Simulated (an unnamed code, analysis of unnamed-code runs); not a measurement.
# V_S (F centre) (+1) in a 128-atom cell of MgS (Fm-3m), part 2 of 2

Wanted: the geometry of V_S (F centre) at charge +1 in MgS (Fm-3m), and the states that it brings. We take a cell of 128 host atoms with 1 S taken out.

unnamed code; plane-wave PAW DFT, PBEsol; relaxation and single points of a defect supercell at fixed charge in a uniform background.

So far: Set-up; Geometry, PBEsol.

### 3. Single point

Level of this step: plane-wave PAW DFT, PBEsol; single point of a charged defect supercell on the structure relaxed with PBEsol (unnamed code).

Defect states can disperse in a cell of this size, so the energy is taken again at a 2×2×2 shifted mesh, on the relaxed structure. This run also reports how far each state near the gap is spread, and the spin density at the nuclei.

The sampling is now a 2×2×2 shifted mesh.

qp1_M1.point/input.yaml reads:

```yaml
crystal:
  checkpoint: "../qp1_M1.relax_smeared.run"
  host: checkpoint
total_charge: 1
basis:
  ecutwfc: 420
  xc_grid: 2
hamiltonian:
  xc: pbesol
kpoints:
  mp_grid: { grid: [2, 2, 2], shift: [0.5, 0.5, 0.5] }
magnetization:
  spin_polarized: true
  initial_magnetization: 1
  spin_locking: { lock_magnetization: hard }
scf:
  occupations: { method: fermi_dirac, width: 0.01 }
  max_iter: 80
output:
  forces: true
  eigenvalues: true
  charged_corrections:
    epsilon: 5.53
    static_epsilon: 14.81
    defect_position: [0.375, 0.625, 0.375]
  eigenstates: { localisation: true }
  populations: true
  efg: {}
  band_densities: [{ bands: [v1, v1] }, { bands: [c1, c1] }]
  write_density: true
  write_potential: true
  volumetric_format: npy
  elf: true
checkpoint:
  read: "../qp1_M1.relax_smeared.run"
  write: "../qp1_M1.point.run"
  compress: false
  write_wavefunctions: false
  write_every: 100000
```

Started as:

```sh
$ dft run input.yaml --threads 4 --pin off --max-ram 18841MiB --backend cpu --events-out ev --progress --plain --runs-dir out
```

Numbers of over 12 decimals in the logs are rounded to 6 here.

Output:

```text
[...]
Warning: at least one further symmetry operation maps every atom of the structure, as the run holds it, onto an atom to within 2.79e-5 (fractional), and is not used: no operation is sought that the atoms, as the run holds them, miss by more than 2.00e-5, [...]
crystal.checkpoint: the structure is that of <dir>, a `relax` run, at its step 5: its result, under pbesol at a charge of 1 e; 127 atoms read, 0 with a starting moment; crystal.structure_sha256 for this input is
[...]
Crystal: 127 atoms, lattice volume = 2226.421 Å³
Basis set: ecut = 420 eV, 43599 PW (Γ), exchange–correlation on 200×200×200 points (8 copies of the dense FFT grid, shifted against one another)
Bands: 636, of which v1, the nominal top of the filled ones, is band 509 counted from 1 (508 counted from 0)
Symmetry: 1 space group operations
[...]
k-points: 4 of 8 (time reversal used)
[...]
Starting moments: Σ|m| = 1 μB on 127 of 127 sites; this step starts from the density that it was given
[...]
SCF iter   6: F=-178313.878917 eV  HF=-178313.878917 eV  |F-HF|=3.91e-8  |Δ(HF+E_count)|=   3.88e-7  Δρ=7.66e-7 (↑6.61e-7 ↓7.66e-7)  dr2=9.14e-8  dr2_m=4.09e-10  M=1.000 μB ∫|m|=1.037 μB  ethr=9.83e-12  ⟨swp⟩=22.6  Hψ=41770  notcnv=0
SCF 1 converged in 6 iterations: F = -178313.878917 eV  dr2 = 9.14e-8
[...]
SCF converged after 6 iterations
Stability checked in part: among states of this total moment the steps that led to this state did not find it unstable. No probe was made; neither looks for a lower state of another moment (fixed_total_moment; see scf.lower_state_search)
Magnetization: 1.0000 μB (509.0000 up, 508.0000 down)
Absolute magnetization: 1.0366 μB (∫|ρ↑−ρ↓|, with the PAW one-centre terms)
[...]
Per-site moments (μB) at R_I (Å): [(-6.527910739104722e-6, 1.062799), (5.651047204303173e-5, 1.065356), (0.000885433, 1.065214), [... 124 left out ...]
Free energy (F): -178313.878917 eV
[...]
Internal energy: -178313.878917 eV  (E = F + TS)
E sigma→0 (E₀):  -178313.878917 eV
Fermi energy:    8.325941 (↑ 8.645320, ↓ 7.513584) eV
[...]
--- Forces (eV/Å), atoms counted from 1 ---
  atom   1  Mg    -0.00069584     0.00068194     0.00026557
  atom   2  S      0.00001823    -0.00376138     0.00023678
  [... 41 atoms left out ...]
  atom  44  S     -0.01119784     0.00006817    -0.01133296
  [... 5 atoms left out ...]
  atom  50  S     -0.01179199    -0.01163040    -0.00037206
  [... 1 atom left out ...]
  atom  52  Mg    -0.00038666    -0.00009030     0.04354293
  [... 5 atoms left out ...]
  atom  58  Mg    -0.00003570     0.04418214    -0.00050090
  [... 1 atom left out ...]
  atom  60  Mg    -0.04433715     0.00022541     0.00017074
  [... 14 atoms left out ...]
  atom  75  S     -0.01183340     0.01183097    -0.00023497
  [... 5 atoms left out ...]
  atom  81  S     -0.01221437     0.00007812     0.01192036
  atom  82  Mg     0.04472216    -0.00002927     0.00018968
  [... 1 atom left out ...]
  atom  84  Mg    -0.00049429    -0.04480797     0.00064440
  [... 5 atoms left out ...]
  atom  90  Mg    -0.00003876     0.00024809    -0.04533780
  [... 37 atoms left out ...]
  max |Σ_I F_I| component: 3.13e-7 eV/Å
--- PAW observables at the nuclei: V_zz in 10²¹ V/m², potentials from the cell's mean, atoms counted from 1 ---
  [... 86 lines on atoms farther from the defect left out ...]
  atom  44  S  V_zz =    +1.272174   η = 0.5892   by run symmetry: allowed
            electrostatic potential = -1633.223078 V   contact ρ = 19697.176472 e/Å³   contact ρ_s (e/Å³): all electrons +0.092133, valence +0.094497
  [... 10 lines on atoms farther from the defect left out ...]
  atom  50  S  V_zz =    +1.271713   η = 0.5906   by run symmetry: allowed
[...]
atom  52  Mg V_zz =    +0.889503   η = 0.0019   by run symmetry: allowed
[...]
atom  58  Mg V_zz =    +0.889722   η = 0.0020   by run symmetry: allowed
[...]
atom  60  Mg V_zz =    +0.889346   η = 0.0014   by run symmetry: allowed
[...]
atom  75  S  V_zz =    +1.261658   η = 0.6023   by run symmetry: allowed
[...]
atom  81  S  V_zz =    +1.261119   η = 0.6039   by run symmetry: allowed
[...]
atom  82  Mg V_zz =    +0.889663   η = 0.0017   by run symmetry: allowed
[...]
atom  84  Mg V_zz =    +0.889308   η = 0.0018   by run symmetry: allowed
[...]
atom  90  Mg V_zz =    +0.889687   η = 0.0014   by run symmetry: allowed
[...]
--- Charged-cell corrections in eV (Makov–Payne, q = +1.000 e, ε = 5.530 of the electrons, 14.810 with the ions) ---
[...]
E_corr1          = +0.287983  (monopole, q²α_M/2εL)
  F Makov-Payne    = n/a  (the rows are of the electrons' constant alone; dft place-levels tells what screens the charge)
[...]
--- Band table (eV; the first three rows and the last of 8) ---
[...]
[... further k-points left out ...]
--- Löwdin populations: 127 sites ---
  site symbol       q [e]    m [muB]
     0     Mg      8.5580     0.0001
     1      S      7.2804     0.0001
  [... 41 atoms left out ...]
    43      S      7.2747     0.0115
  [... 5 atoms left out ...]
    49      S      7.2747     0.0115
  [... 1 atom left out ...]
    51     Mg      8.6184     0.0646
  [... 5 atoms left out ...]
    57     Mg      8.6183     0.0644
  [... 1 atom left out ...]
    59     Mg      8.6184     0.0645
  [... 14 atoms left out ...]
    74      S      7.2747     0.0116
  [... 5 atoms left out ...]
    80      S      7.2747     0.0116
    81     Mg      8.6183     0.0644
  [... 1 atom left out ...]
    83     Mg      8.6183     0.0644
  [... 5 atoms left out ...]
    89     Mg      8.6182     0.0643
  [... 37 atoms left out ...]
  spilling = 0.009951 (of n_electrons = 1017.000000)
--- Band densities, each state counted as filled ---
  window                                       electrons  max residual (eV)  cut levels
  bands: [v1, v1]                    1.000000 + 1.000000             7.4e-5           0
  bands: [c1, c1]                    1.000000 + 1.000000             3.6e-4           2
```

The job ended after 28 min (4 threads of Arm Neoverse V1, shared host; peak memory 12 GiB).

In the SCF lines HF is the Harris–Foulkes energy and dr2 the Hartree energy of the density residual, in eV; the loop may stop once dr2 is under the threshold and the program's other checks hold. Hψ counts applications of the Hamiltonian.

Under PBEsol at a 2×2×2 shifted mesh the largest force component on this structure is 0.05 eV/Å.

From eigenstates.tsv, first k-point; energies on the run's zero. The participation number counts the atoms that a state is spread over, of 127; bands count from 0.

```tsv
spin	band	energy (eV)	occupation	participation	largest share on	share
down	502	6.075	1.00	62.3	S10	0.04
down	503	6.101	1.00	68.8	S6	0.02
down	504	6.160	1.00	70.8	S119	0.03
down	505	6.160	1.00	70.8	S40	0.03
down	506	6.342	1.00	72.0	S103	0.02
down	507	6.342	1.00	72.0	S103	0.02
down	508	8.678	0.00	20.5	Mg52	0.08
down	509	9.334	0.00	86.5	Mg43	0.02
down	510	9.334	0.00	86.5	Mg19	0.02
down	511	9.445	0.00	56.0	Mg13	0.03
down	512	10.193	0.00	80.0	Mg9	0.03
up	503	6.099	1.00	68.7	S6	0.02
up	504	6.157	1.00	70.2	S119	0.03
up	505	6.157	1.00	70.2	S40	0.03
up	506	6.340	1.00	71.5	S103	0.02
up	507	6.340	1.00	71.5	S103	0.02
up	508	7.843	1.00	15.5	Mg52	0.10
up	509	9.324	0.00	87.5	Mg43	0.02
up	510	9.324	0.00	87.5	Mg19	0.02
up	511	9.384	0.00	54.6	Mg13	0.03
up	512	10.102	0.00	50.5	Mg60	0.04
up	513	10.174	0.00	73.7	Mg52	0.04
```

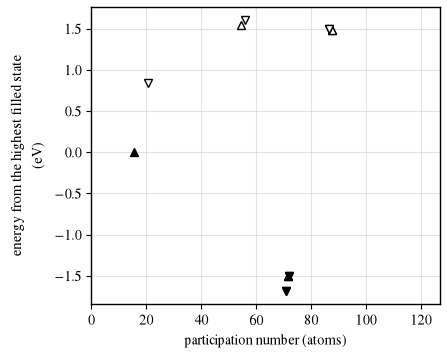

States next to the filling edge at the first k-point: energy against spread. Filled marks are occupied, open marks empty; triangles up and down are the spins.

Under PBEsol at the first k-point of a 2×2×2 shifted mesh, the highest filled state is spin up, spread over 15 of 127 atoms, and the lowest empty one, 0.84 eV above it, is spin down, spread over 21 of 127 atoms.

Valence electrons by atom (Löwdin), nearest atoms first, with the excess over far atoms of the same element, which can also hold differences between inequivalent host sites (the log counts sites from 0):

```tsv
atom	distance from the centre (Å)	electrons	excess
Mg82	2.70	8.618	0.059
Mg52	2.70	8.618	0.059
Mg84	2.70	8.618	0.059
Mg58	2.70	8.618	0.059
Mg90	2.70	8.618	0.059
Mg60	2.70	8.618	0.059
S75	3.62	7.275	-0.006
S44	3.62	7.275	-0.006
```

The atoms' spheres hold 0.24 of the 1 μB, none over 0.02 μB.

Isotropic hyperfine couplings from the contact spin densities (Fermi contact term with core polarisation, no dipolar part), the largest:

```tsv
atom	isotope	distance from the centre (Å)	contact spin density (e/Å³)	A (MHz)
Mg52	25Mg	2.70	0.207	-8.4
Mg60	25Mg	2.70	0.207	-8.4
Mg58	25Mg	2.70	0.206	-8.4
Mg84	25Mg	2.70	0.206	-8.4
Mg82	25Mg	2.70	0.206	-8.4
Mg90	25Mg	2.70	0.206	-8.3
S20	33S	3.62	0.0922	4.7
S44	33S	3.62	0.0921	4.7
S53	33S	3.62	0.0921	4.7
S50	33S	3.62	0.0920	4.7
```

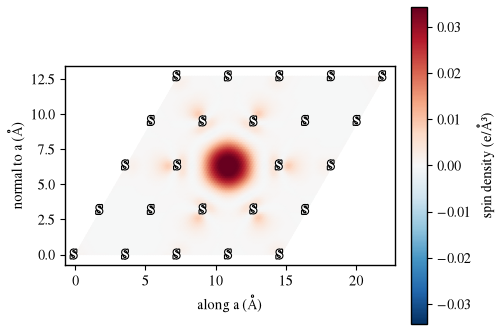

Spin density in the ac plane at fractional y = 0.625, through the centre, with atoms of S within 0.45 Å of it.

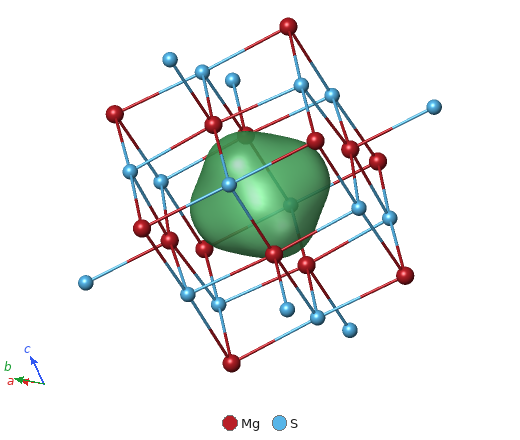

Surface of spin density = 0.013 e/Å³, which holds about 50 % of the integral of its size. Atoms within 5.5 Å of the centre are drawn.

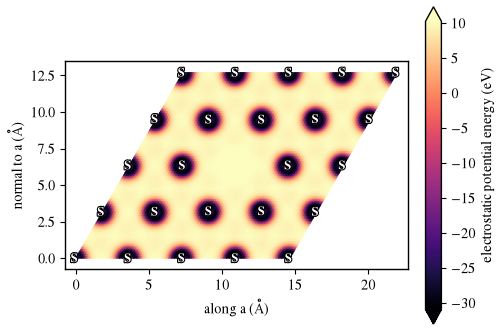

Electrostatic potential energy in the ac plane at fractional y = 0.625, through the centre, with atoms of S within 0.45 Å of it. With pseudopotentials it is smooth inside the atoms' cores, unlike the true potential.

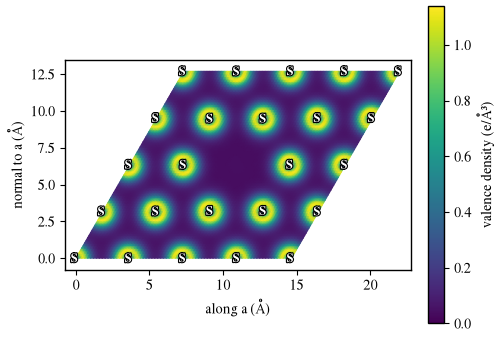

Valence density in the ac plane at fractional y = 0.625, through the centre, with atoms of S within 0.45 Å of it. It is the smooth field of the valence electrons, not physical close to the nuclei.

### 4. What came out

| Property | Result |
| --- | --- |
| charge | +1 |
| total moment | 1.00 μB, locked in the input |
| energy gained in the first finished relaxation of this state as set up | 1.39 eV, from the randomly displaced start |
| largest displacement from the ideal sites | 0.11 Å |
| atoms nearest to the centre | Mg 2.70, Mg 2.70, Mg 2.70, Mg 2.70, Mg 2.70, Mg 2.70 Å |
| highest filled state at the first k-point | spin up, spread over 15 of 127 atoms |
| lowest empty state at the first k-point | 0.84 eV above it, spin down, spread over 21 of 127 atoms |
| largest contact hyperfine coupling | -8.4 MHz (25Mg, Mg52) |

In words: At charge +1 the cell relaxes by 1.39 eV from its start (a figure that depends in part on that start) in its first finished relaxation; after the last one (PBEsol) atoms stand up to 0.11 Å from the ideal sites; at the first k-point the highest filled state is spread over 15 of 127 atoms and the lowest empty one lies 0.84 eV above it. place-levels (PBEsol) holds charge +1 at 1 μB. The energy fell by 1.388 eV from the randomly displaced start; against the sites as typed, Mg90 ends farthest off, by 0.11 Å. Against a neutral run at the same places, place-levels reads the difference in charge as narrow (1.22 Å where it is widest against the cell, wide from 2.07 Å); the carrier so read can be that of either run. Limits: PBEsol makes the gap too small and tends to spread out bound carriers.

[Logs are printed without paths, hosts, clocks, repeated set-up lines and the standing remarks that a program may print on its own settings, such as how far it seeks lower states.]

[Hosts, paths, dates, database ids (printed as entryN), source tags and the programs' standing remarks are cut or masked in the printed files.]

[A defect's name tells the site on which it was built; relaxed atoms can leave that site.]

[For some hosts the program warned that the k-mesh of the response run may be too coarse for force constants and the static dielectric constant; such warnings are not shown here.]
